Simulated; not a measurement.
# CsNiCl3: which magnetic order is lowest

Wanted: the moments of CsNiCl3 and the energy of each order that was tried.

Program: an electronic-structure code. Level of theory: PBEsol with U = 6 eV on Ni d; plane-wave spin-polarised DFT, collinear, default PAW files, self-consistent single point. Results are calculated unless marked as measured.

## Step 1: The structure

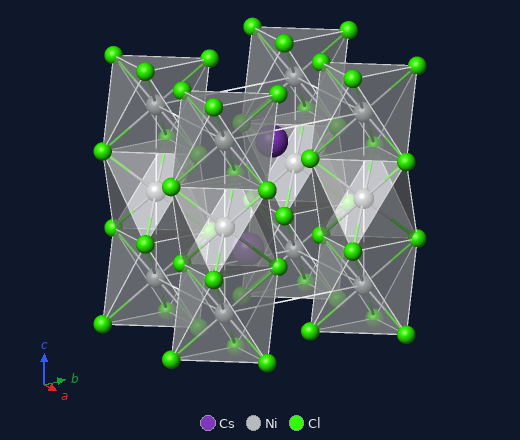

The starting structure, seen slightly off an axis (caesium purple, nickel light grey, chlorine green). Some periodic images of atoms are drawn too.

## Step 2: Order 1, typed as ferro ++

A self-consistent run from these starting moments shows which magnetic state they lead to.

All moments start parallel, the simplest order.

The input, input.yaml:

```yaml
crystal:
  lattice:
    - [7.1185, 0.0, 0.0]
    - [-3.55925, 6.1648018368, 0.0]
    - [0.0, 0.0, 5.9085]
  atoms:
    - { symbol: Cs, position: [0.3333333333, 0.6666666667, 0.75] }
    - { symbol: Cs, position: [0.6666666667, 0.3333333333, 0.25] }
    - { symbol: Ni, position: [0.0, 0.0, 0.0], spin: 2.0 }
    - { symbol: Ni, position: [0.0, 0.0, 0.5], spin: 2.0 }
    - { symbol: Cl, position: [0.15432, 0.30864, 0.25] }
    - { symbol: Cl, position: [0.84568, 0.15432, 0.75] }
    - { symbol: Cl, position: [0.69136, 0.84568, 0.25] }
    - { symbol: Cl, position: [0.84568, 0.69136, 0.75] }
    - { symbol: Cl, position: [0.15432, 0.84568, 0.25] }
    - { symbol: Cl, position: [0.30864, 0.15432, 0.75] }
magnetization:
  spin_polarized: true
kpoints:
  mp_grid: { grid: [6, 6, 6] }
hamiltonian:
  xc: pbesol
  hubbard: { sites: [{ species: Ni, l: d, u_eff: 6.0 }] }
scf:
  occupations: { method: fermi_dirac, width: 0.05 }
checkpoint:
  write: ground.run
  compress: false
  write_wavefunctions: false
  write_every: 100000
```

Started as:

```
> dft run input.yaml --threads 8 --pin off --max-ram 16384MiB --backend cpu --events-out ev --progress --plain --runs-dir out
```

Numbers of over 12 decimals in the logs are rounded to 6 here.

The log of the run:

```text
Cs: projections on atomic orbitals take those of the free atom [Kr 4d10] 5s2 5p6 6s1, of charge +0.00 (hamiltonian.pseudopotentials.projection_atoms); the dataset's partial waves leave at most 8.5e-6 of an orbital's norm unspanned inside its sphere
Ni: projections on atomic orbitals take those of the free atom [Ne] 3s2 3p6 3d8 4s2, of charge +0.00 (hamiltonian.pseudopotentials.projection_atoms); the dataset's partial waves leave at most 1.6e-6 of an orbital's norm unspanned inside its sphere
Cl: projections on atomic orbitals take those of the free atom [Ne] 3s2 3p5, of charge +0.00 (hamiltonian.pseudopotentials.projection_atoms); the dataset's partial waves leave at most 2.1e-7 of an orbital's norm unspanned inside its sphere
Engine: dft, aarch64-unknown-linux-gnu
Pseudopotentials: kind: paw
Pseudopotential: Cs, paw, valence charge 9, recommended cutoff 420 eV (normal), Cs.paw
Pseudopotential: Ni, paw, valence charge 18, recommended cutoff 420 eV (normal), Ni.paw
Pseudopotential: Cl, paw, valence charge 7, recommended cutoff 420 eV (normal), Cl.paw
Functional definition: PBEsol
  exchange = pbesol_x
  correlation = pbesol_c
Crystal: 10 atoms, lattice volume = 259.289 Å³
Basis set: ecut = 420 eV, 5017 PW (Γ)
Bands: 60, of which v1, the nominal top of the filled ones, is band 48 counted from 1 (47 counted from 0)
Symmetry: 24 space group operations
Space group: P63/mmc (ITA 194), of the structure as read, at distance tolerance 6.4e-5 Å
Magnetic group: BNS 194.263 (UNI 1493), of the structure as read, at distance tolerance 6.4e-5 Å
k-points: 28 of 216
Non-local potential: Cs, projectors of the file, l = 0: 3, l = 1: 2, l = 2: 2, l = 3: 2
Non-local potential: Ni, projectors of the file, l = 0: 3, l = 1: 2, l = 2: 3, l = 3: 1
Non-local potential: Cl, projectors of the file, l = 0: 2, l = 1: 2, l = 2: 2
PAW form: soft (Blöchl's): semilocal exchange-correlation on the pseudo side does not see the compensation charge
PAW frozen core: Cs, regenerated for the run's functional, and the local potential with it (the file was generated under x = pbe(κ = 0.804, μ = 0.219515), c = pbe(β = 0.066725))
PAW frozen core: Ni, regenerated for the run's functional, and the local potential with it (the file was generated under x = pbe(κ = 0.804, μ = 0.219515), c = pbe(β = 0.066725))
PAW frozen core: Cl, regenerated for the run's functional, and the local potential with it (the file was generated under x = pbe(κ = 0.804, μ = 0.219515), c = pbe(β = 0.066725))
PAW one-centre angular grid: Cs, 194 points (default); XC on 64 Gauss nodes
PAW one-centre angular grid: Ni, 590 points (default); XC on 64 Gauss nodes
PAW one-centre angular grid: Cl, 110 points (default); XC on 64 Gauss nodes
Initial density: superposition of atomic densities (chi_scale 0.1, normalization cell, long waves kept (reshape's long-wave potential 0.01 eV rms))
Starting moments: Σ|m| = 4 μB on 2 of 10 sites
Initial wavefunctions: pseudopotential atomic-orbital guess
Functional: x = pbesol(κ = 0.804, μ = 0.123457), c = pbesol(β = 0.046)
SCF iter   1: F=—  HF=-29167.987034 eV  |F-HF|=—  |Δ(HF+E_count)|=         —  Δρ=1.76e-1 (↑3.67e-2 ↓1.76e-1)  dr2=1.07e2  dr2_m=1.25e1  M=1.763 μB ∫|m|=1.800 μB  β_m=0.30  ethr=3.10e-3  ⟨swp⟩=8.4  Hψ=14360  notcnv=0
preconditioner: auto → Kerker (q_TF=auto, 2.312 Å⁻¹)  [metal: Δε(μ)=0.006 eV  Ē_g=11.215 eV  σ=0.050 eV  W_gap=0.03  n_scr=58 (ndim 8)  ℏωp=20.1 eV  f_vac=0.008  D(μ)=16.66/eV (n_scr^D=162)]
spin=Collinear: Kerker preconditioning applied to the charge; magnetization (m = ρ↑ − ρ↓) channel mixes plain (no charge-response kernel on spin).
SCF iter   2: F=—  HF=-29154.567765 eV  |F-HF|=—  |Δ(HF+E_count)|=    1.34e1  Δρ=3.44e-2 (↑2.02e-2 ↓3.44e-2)  dr2=4.11e0  dr2_m=4.42e-1  M=3.999 μB ∫|m|=4.066 μB  β_m=0.30  ethr=3.10e-3  ⟨swp⟩=4.0  Hψ=8960  notcnv=0  defer=185
preconditioner: auto → Resta (q_TF=auto, 2.312 Å⁻¹)  ε∞=4.7  [insulator: Δε(μ)=0.592 eV  Ē_g=10.391 eV  σ=0.050 eV  W_gap=0.99  n_scr=58 (ndim 8)  ℏωp=20.1 eV  f_vac=0.009  D(μ)=0.02/eV (n_scr^D=0)  ε∞_Penn≈4.7]
spin=Collinear: Resta preconditioning applied to the charge; magnetization (m = ρ↑ − ρ↓) channel mixes plain (no charge-response kernel on spin).
SCF iter   3: F=—  HF=-29154.195769 eV  |F-HF|=—  |Δ(HF+E_count)|=   3.72e-1  Δρ=2.22e-2 (↑8.44e-3 ↓2.22e-2)  dr2=1.91e0  dr2_m=2.52e-1  M=4.000 μB ∫|m|=4.069 μB  β_m=1.00  ethr=3.10e-3  ⟨swp⟩=2.8  Hψ=7078  notcnv=0  defer=186
SCF iter   4: F=—  HF=-29154.311626 eV  |F-HF|=—  |Δ(HF+E_count)|=   1.16e-1  Δρ=1.16e-2 (↑6.98e-3 ↓1.16e-2)  dr2=3.77e-1  dr2_m=1.42e-1  M=4.000 μB ∫|m|=4.150 μB  β_m=1.00  ethr=1.99e-3  ⟨swp⟩=3.1  Hψ=6823  notcnv=0  defer=186
SCF iter   5: F=—  HF=-29154.989526 eV  |F-HF|=—  |Δ(HF+E_count)|=   6.78e-1  Δρ=1.22e-2 (↑2.74e-3 ↓1.22e-2)  dr2=6.36e-1  dr2_m=5.97e-2  M=4.000 μB ∫|m|=4.153 μB  β_m=1.00  ethr=3.93e-4  ⟨swp⟩=3.3  Hψ=6978  notcnv=0  defer=190
SCF iter   6: F=—  HF=-29155.354525 eV  |F-HF|=—  |Δ(HF+E_count)|=   3.65e-1  Δρ=3.43e-3 (↑2.61e-3 ↓3.43e-3)  dr2=1.39e-1  dr2_m=6.79e-4  M=4.000 μB ∫|m|=4.129 μB  β_m=1.00  ethr=3.93e-4  ⟨swp⟩=2.9  Hψ=5272  notcnv=0  defer=190
SCF iter   7: F=—  HF=-29155.682699 eV  |F-HF|=—  |Δ(HF+E_count)|=   3.28e-1  Δρ=9.98e-3 (↑4.56e-3 ↓9.98e-3)  dr2=4.38e-1  dr2_m=1.90e-2  M=4.000 μB ∫|m|=4.113 μB  β_m=0.30  ethr=1.45e-4  ⟨swp⟩=3.6  Hψ=7350  notcnv=0  defer=274
Mixer restart at iter 7: flushing history
spin-set hold released at iteration 7 (site moments contracting): the magnetisation degrees of freedom join the quasi-Newton model from the next iteration; the mixer history was flushed
SCF iter   8: F=—  HF=-29155.766329 eV  |F-HF|=—  |Δ(HF+E_count)|=   8.36e-2  Δρ=2.95e-3 (↑7.44e-4 ↓2.95e-3)  dr2=1.52e-2  dr2_m=6.52e-3  M=4.000 μB ∫|m|=4.121 μB  β_m=0.34  ethr=1.45e-4  ⟨swp⟩=3.0  Hψ=6857  notcnv=0  defer=258
SCF iter   9: F=—  HF=-29155.876337 eV  |F-HF|=—  |Δ(HF+E_count)|=   1.10e-1  Δρ=2.45e-3 (↑1.60e-3 ↓2.45e-3)  dr2=8.30e-3  dr2_m=8.95e-3  M=4.000 μB ∫|m|=4.118 μB  β_m=0.37  ethr=1.58e-5  ⟨swp⟩=2.1  Hψ=6240  notcnv=0  defer=254
[...]
SCF iter  12: F=—  HF=-29156.018480 eV  |F-HF|=—  |Δ(HF+E_count)|=   7.72e-5  Δρ=2.48e-4 (↑6.99e-5 ↓2.48e-4)  dr2=1.80e-4  dr2_m=2.18e-5  M=4.000 μB ∫|m|=4.102 μB  β_m=0.90  ethr=6.58e-7  ⟨swp⟩=2.1  Hψ=4926  notcnv=0  defer=320
SCF iter  13: F=—  HF=-29156.018476 eV  |F-HF|=—  |Δ(HF+E_count)|=   3.69e-6  Δρ=9.85e-5 (↑1.82e-5 ↓9.85e-5)  dr2=3.06e-5  dr2_m=4.52e-6  M=4.000 μB ∫|m|=4.102 μB  β_m=0.95  ethr=1.87e-7  ⟨swp⟩=2.1  Hψ=3731  notcnv=0  defer=320
SCF iter  14: F=—  HF=-29156.018474 eV  |F-HF|=—  |Δ(HF+E_count)|=   2.24e-6  Δρ=1.51e-5 (↑3.74e-6 ↓1.51e-5)  dr2=4.19e-7  dr2_m=1.59e-7  M=4.000 μB ∫|m|=4.102 μB  β_m=0.97  ethr=3.18e-8  ⟨swp⟩=2.0  Hψ=4436  notcnv=0  defer=320
SCF iter  15: F=—  HF=-29156.018475 eV  |F-HF|=—  |Δ(HF+E_count)|=   5.15e-7  Δρ=8.66e-6 (↑8.67e-7 ↓8.66e-6)  dr2=1.08e-7  dr2_m=4.92e-8  M=4.000 μB ∫|m|=4.102 μB  β_m=0.99  ethr=1.04e-10  ⟨swp⟩=3.3  Hψ=8968  notcnv=0
SCF iter  16: F=-29156.018475 eV  HF=-29156.018475 eV  |F-HF|=6.73e-9  |Δ(HF+E_count)|=   5.97e-8  Δρ=2.37e-6 (↑6.12e-7 ↓2.37e-6)  dr2=6.44e-9  dr2_m=3.67e-9  M=4.000 μB ∫|m|=4.102 μB  ethr=1.04e-10  ⟨swp⟩=3.0  Hψ=7830  notcnv=0
SCF 1 converged in 16 iterations: F = -29156.018475 eV  dr2 = 6.44e-9
  greatest PAW one-centre occupation: 1.002 electrons in one spin orbital (limit 2), on the Ni atom at site 3 (counted from 0), in its partial waves of l = 1
Symmetry: 12 space group operations
k-points: 32 of 216
Initial density: read from a saved state, or passed on in memory by an earlier SCF of this step, an earlier step, the calling program or the single point that the run made first
Starting moments: Σ|m| = 4 μB on 2 of 10 sites; this step starts from the density that it was given
Initial wavefunctions: those read from a saved state, or passed on in memory by an earlier step or the calling program
iter 1 solved again at ethr=6.58e-12 eV; its pass at ethr=1.04e-6 eV (dr2=6.32e-9 eV) is discarded
SCF iter   1: F=—  HF=-29156.018475 eV  |F-HF|=—  |Δ(HF+E_count)|=         —  Δρ=2.36e-6 (↑6.12e-7 ↓2.36e-6)  dr2=6.26e-9  dr2_m=3.65e-9  M=4.000 μB ∫|m|=4.102 μB  ethr=6.58e-12  ⟨swp⟩=1.0  Hψ=19875  notcnv=0
preconditioner: auto → Resta (q_TF=auto, 2.312 Å⁻¹)  ε∞=3.9  [insulator: Δε(μ)=2.758 eV  Ē_g=12.093 eV  σ=0.050 eV  W_gap=1.00  n_scr=58 (ndim 8)  ℏωp=20.6 eV  f_vac=0.044  D(μ)=0.00/eV (n_scr^D=0)  ε∞_Penn≈3.9]
spin=Collinear: Resta preconditioning applied to the charge; magnetization (m = ρ↑ − ρ↓) channel mixes plain (no charge-response kernel on spin).
SCF iter   2: F=—  HF=-29156.011496 eV  |F-HF|=—  |Δ(HF+E_count)|=   6.98e-3  Δρ=9.27e-4 (↑3.20e-4 ↓9.27e-4)  dr2=3.50e-3  dr2_m=2.49e-4  M=4.000 μB ∫|m|=4.100 μB  ethr=1.04e-6  ⟨swp⟩=1.0  Hψ=13571  notcnv=0
SCF iter   3: F=—  HF=-29156.018455 eV  |F-HF|=—  |Δ(HF+E_count)|=   6.96e-3  Δρ=8.57e-5 (↑4.61e-5 ↓8.57e-5)  dr2=5.50e-5  dr2_m=1.39e-6  M=4.000 μB ∫|m|=4.102 μB  ethr=1.04e-6  ⟨swp⟩=1.0  Hψ=7936  notcnv=0
SCF iter   4: F=—  HF=-29156.018475 eV  |F-HF|=—  |Δ(HF+E_count)|=   1.99e-5  Δρ=5.81e-6 (↑2.55e-6 ↓5.81e-6)  dr2=1.17e-7  dr2_m=7.62e-9  M=4.000 μB ∫|m|=4.102 μB  ethr=7.16e-8  ⟨swp⟩=1.0  Hψ=7936  notcnv=0
an SCF along what the orbitals of the run's state read of its open shells (or to have them read: on a GPU, or by another smearing), with 12 of the crystal's symmetry operations given up (32 k-points in place of 28), reached no lower state that the run goes on to. This is no proof of a minimum
SCF converged after 16 iterations
Magnetization: 4.0000 μB (50.0000 up, 46.0000 down)
Absolute magnetization: 4.0978 μB (∫|ρ↑−ρ↓|, with the PAW one-centre terms)
Spin contamination: 0.0049 ħ² per cell (⟨S²⟩ above its minimum at these occupations)
Per-site moments (μB) at R_I (Å): [(0.00385839, 1.469533), (0.00385839, 1.469533), (1.650285, 0.993618), (1.650285, 0.993618), (0.085779, 0.993618), (0.085779, 0.993618), (0.085779, 0.993618), (0.085779, 0.993618), (0.085779, 0.993618), (0.085779, 0.993618)]
Free energy (F): -29156.018475 eV
Harris-Foulkes:  -29156.018475 eV  (|F-HF|=6.73e-9)
Internal energy: -29156.018475 eV  (E = F + TS)
E sigma→0 (E₀):  -29156.018475 eV
Fermi energy:    5.197928 eV
--- Per-component energies (eV) ---
  E_band       = -1244.332951
  E_kinetic    = 1801.661918
  E_local      = -15302.516157  (includes V_loc(G=0)·N_el)
  E_nonlocal   = 1519.659161
  E_hartree    = 6526.201070
  E_xc         = -1145.958478
  E_vxc        = -1193.608879  (∫ρ·V_xc dr)
  E_hubbard    = 1.969239  (on-site DFT+U / exact-exchange correction)
  E_vhub       = -46.133379  (the Hubbard potential's part of the band-sum identity)
  E_paw        = -17010.236466  (= ΣΔE_a)
  E_vpaw       = -1075.801516  (= ΣTr[D̂ρ^β])
  E_aug_tail   = 0.001602  (compensation charges beyond the density's cutoff)
  E_ewald      = -5547.953853
  E_core_change = 1.153490  (= ΣΔE_core)
  E_smearing   = -0.000000  (= −TS)
  E_closure    = -0.000000  (closes the sum)
  Σ components = -29156.018475   (vs F -29156.018475, Δ=0.00e0)
Occupation matrices written to <dir>
```

Elapsed: 77 s, on 8 threads of Arm Neoverse N1, shared host; peak memory 2.9 GiB.

In the SCF lines HF is the Harris–Foulkes energy and dr2 the Hartree energy of the density residual, in eV; the loop may stop once dr2 is under the threshold and the program's other checks hold. Hψ counts applications of the Hamiltonian.

Site moment by atom:

```csv
atom,site moment (μB)
Cs1,0.00
Cs2,0.00
Ni3,1.65
Ni4,1.65
Cl5,0.09
Cl6,0.09
Cl7,0.09
Cl8,0.09
Cl9,0.09
Cl10,0.09
```

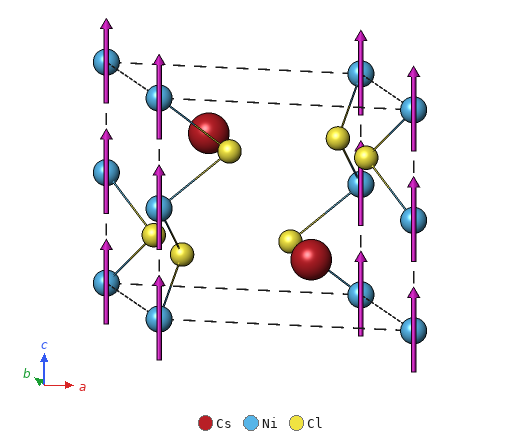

Site moment as arrows, the longest 1.65 μB. Up and down stand for the sign. Arrows give size and sign along the axis of quantisation, drawn up and down the page. Bonds to atoms that aren't drawn are left out. Some periodic images of atoms are drawn too.

The run ends ferromagnetic, with moments up to 1.65 μB.

## Step 3: Order 2, typed as antiferro +−

Opposed moments come next; the k mesh has the same density, so that energies compare.

The shells start from the occupation matrices of the lowest run so far, in the hope that the orders share one orbital state.

Changes to input.yaml since step 2:

```diff
@@ -9,3 +9,3 @@
     - { symbol: Ni, position: [0.0, 0.0, 0.0], spin: 2.0 }
-    - { symbol: Ni, position: [0.0, 0.0, 0.5], spin: 2.0 }
+    - { symbol: Ni, position: [0.0, 0.0, 0.5], spin: -2.0 }
     - { symbol: Cl, position: [0.15432, 0.30864, 0.25] }
@@ -22,5 +22,38 @@
   xc: pbesol
-  hubbard: { sites: [{ species: Ni, l: d, u_eff: 6.0 }] }
+  hubbard:
+    occupation_matrices:
+      a2_more:
+        matrix:
+          - [0.9972, 0.0, 0.0, 0.0, 0.0]
+          - [0.0, 0.9974, 0.0, 0.0, -0.0002]
+          - [0.0, 0.0, 0.9974, -0.0002, 0.0]
+          - [0.0, 0.0, -0.0002, 0.9979, 0.0]
+          - [0.0, -0.0002, 0.0, 0.0, 0.9979]
+      a2_less:
+        matrix:
+          - [0.9949, 0.0, 0.0, 0.0, 0.0]
+          - [0.0, 0.4526, 0.0, 0.0, -0.3808]
+          - [0.0, 0.0, 0.4526, -0.3808, 0.0]
+          - [0.0, 0.0, -0.3808, 0.7288, 0.0]
+          - [0.0, -0.3808, 0.0, 0.0, 0.7288]
+      a3_more:
+        matrix:
+          - [0.9972, 0.0, 0.0, 0.0, 0.0]
+          - [0.0, 0.9974, 0.0, 0.0, 0.0002]
+          - [0.0, 0.0, 0.9974, 0.0002, 0.0]
+          - [0.0, 0.0, 0.0002, 0.9979, 0.0]
+          - [0.0, 0.0002, 0.0, 0.0, 0.9979]
+      a3_less:
+        matrix:
+          - [0.9949, 0.0, 0.0, 0.0, 0.0]
+          - [0.0, 0.4526, 0.0, 0.0, 0.3808]
+          - [0.0, 0.0, 0.4526, 0.3808, 0.0]
+          - [0.0, 0.0, 0.3808, 0.7288, 0.0]
+          - [0.0, 0.3808, 0.0, 0.0, 0.7288]
+    sites:
+      - { site: 2, l: d, u_eff: 6.0, starting_ns: [{ spin: up, occupation_matrix: a2_more }, { spin: down, occupation_matrix: a2_less }] }
+      - { site: 3, l: d, u_eff: 6.0, starting_ns: [{ spin: up, occupation_matrix: a3_less }, { spin: down, occupation_matrix: a3_more }] }
 scf:
   occupations: { method: fermi_dirac, width: 0.05 }
+  lower_state_search: "off"
 checkpoint:
```

The log of the run:

```text
[...]
Crystal: 10 atoms, lattice volume = 259.289 Å³
Basis set: ecut = 420 eV, 5017 PW (Γ)
Bands: 60, of which v1, the nominal top of the filled ones, is band 48 counted from 1 (47 counted from 0)
Symmetry: 12 space group operations
[...]
k-points: 34 of 216
[...]
Starting moments: Σ|m| = 4 μB on 2 of 10 sites
Starting magnetic order: altermagnet, g-wave, bulk spin-momentum locking; spin-degenerate planes through Γ normal to [0 0 1], [1 -1 0], [1 2 0], [2 1 0] of the run's lattice
[...]
SCF iter   1: F=—  HF=-29165.829993 eV  |F-HF|=—  |Δ(HF+E_count)|=         —  Δρ=1.07e-1 (↑1.07e-1 ↓1.07e-1)  dr2=8.01e1  dr2_m=7.86e0  M=-0.000 μB ∫|m|=2.398 μB  β_m=0.30  ethr=3.10e-3  ⟨swp⟩=7.4  Hψ=16867  notcnv=0  defer=72
[...]
SCF iter  16: F=-29156.026819 eV  HF=-29156.026819 eV  |F-HF|=3.11e-9  |Δ(HF+E_count)|=   9.09e-8  Δρ=3.71e-7 (↑3.42e-7 ↓3.71e-7)  dr2=1.76e-9  dr2_m=1.10e-10  M=0.000 μB ∫|m|=3.863 μB  ethr=2.71e-11  ⟨swp⟩=1.0  Hψ=11428  notcnv=0
SCF 1 converged in 16 iterations: F = -29156.026819 eV  dr2 = 1.76e-9
[...]
SCF converged after 16 iterations
an eigenvalue changed by more than its tolerance at an iteration that met the thresholds in force, so the SCF went on 2 times, its first undamped step at iteration 14: the last check found none over its tolerance
Magnetization: 0.0000 μB (48.0000 up, 48.0000 down)
Absolute magnetization: 3.8566 μB (∫|ρ↑−ρ↓|, with the PAW one-centre terms)
[...]
Per-site moments (μB) at R_I (Å): [(-3.039167627477268e-9, 1.469533), (-3.0391673144060546e-9, 1.469533), (1.649867, 0.993618), (-1.649866, 0.993618), (-1.1671338003654584e-7, 0.993618), (-1.1671338001877404e-7, 0.993618), (-1.1671338003963694e-7, 0.993618), (-1.1671337997622548e-7, 0.993618), (-1.1671337994174736e-7, 0.993618), (-1.1671337999648771e-7, 0.993618)]
Free energy (F): -29156.026819 eV
[...]
Internal energy: -29156.026819 eV  (E = F + TS)
E sigma→0 (E₀):  -29156.026819 eV
Fermi energy:    5.199606 eV
[...]
--- Specified on-site occupations, and those of the state reported ---
  electrons in the specified blocks: 16.6910 specified, 16.6896 found
  site 3 (l=d) ↑: largest change of an orbital's occupation 0.0033; electrons 3.3577 specified, 3.3579 found; spectral distance 0.0003
  site 2 (l=d) ↓: largest change of an orbital's occupation 0.0033; electrons 3.3577 specified, 3.3579 found; spectral distance 0.0003
[...]
Occupation matrices written to <dir>
```

Wall time 32 s (8 threads); peak memory 1.8 GiB.

Site moment by atom:

```csv
atom,site moment (μB)
Cs1,0.00
Cs2,0.00
Ni3,1.65
Ni4,-1.65
Cl5,0.00
Cl6,0.00
Cl7,0.00
Cl8,0.00
Cl9,0.00
Cl10,0.00
```

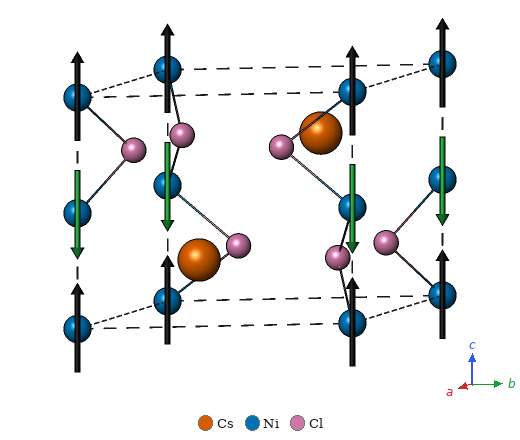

Site moment as arrows, the longest 1.65 μB. Up and down stand for the sign. Arrows give size and sign along the axis of quantisation, drawn up and down the page. The two directions have two colours. Bonds to atoms that aren't drawn are left out. Some periodic images of atoms are drawn too.

The run ends antiferromagnetic, with moments up to 1.65 μB, 0.834 meV an atom below the first run in free energy.

[end of part 1 of 2]

[Logs and program files are shortened in this print: banners, set-up blocks, solver, clock and traceback lines can be left out without a mark of their own.]

[Logs are printed without paths, hosts, clocks, repeated set-up lines and the standing remarks that a program may print on its own settings, such as how far it seeks lower states.]

[Hosts, paths, dates, database ids (printed as entryN), source tags and the programs' standing remarks are cut or masked in the printed files.]

[Where a cell is said to come from a database of computed structures, the database is the Materials Project.]
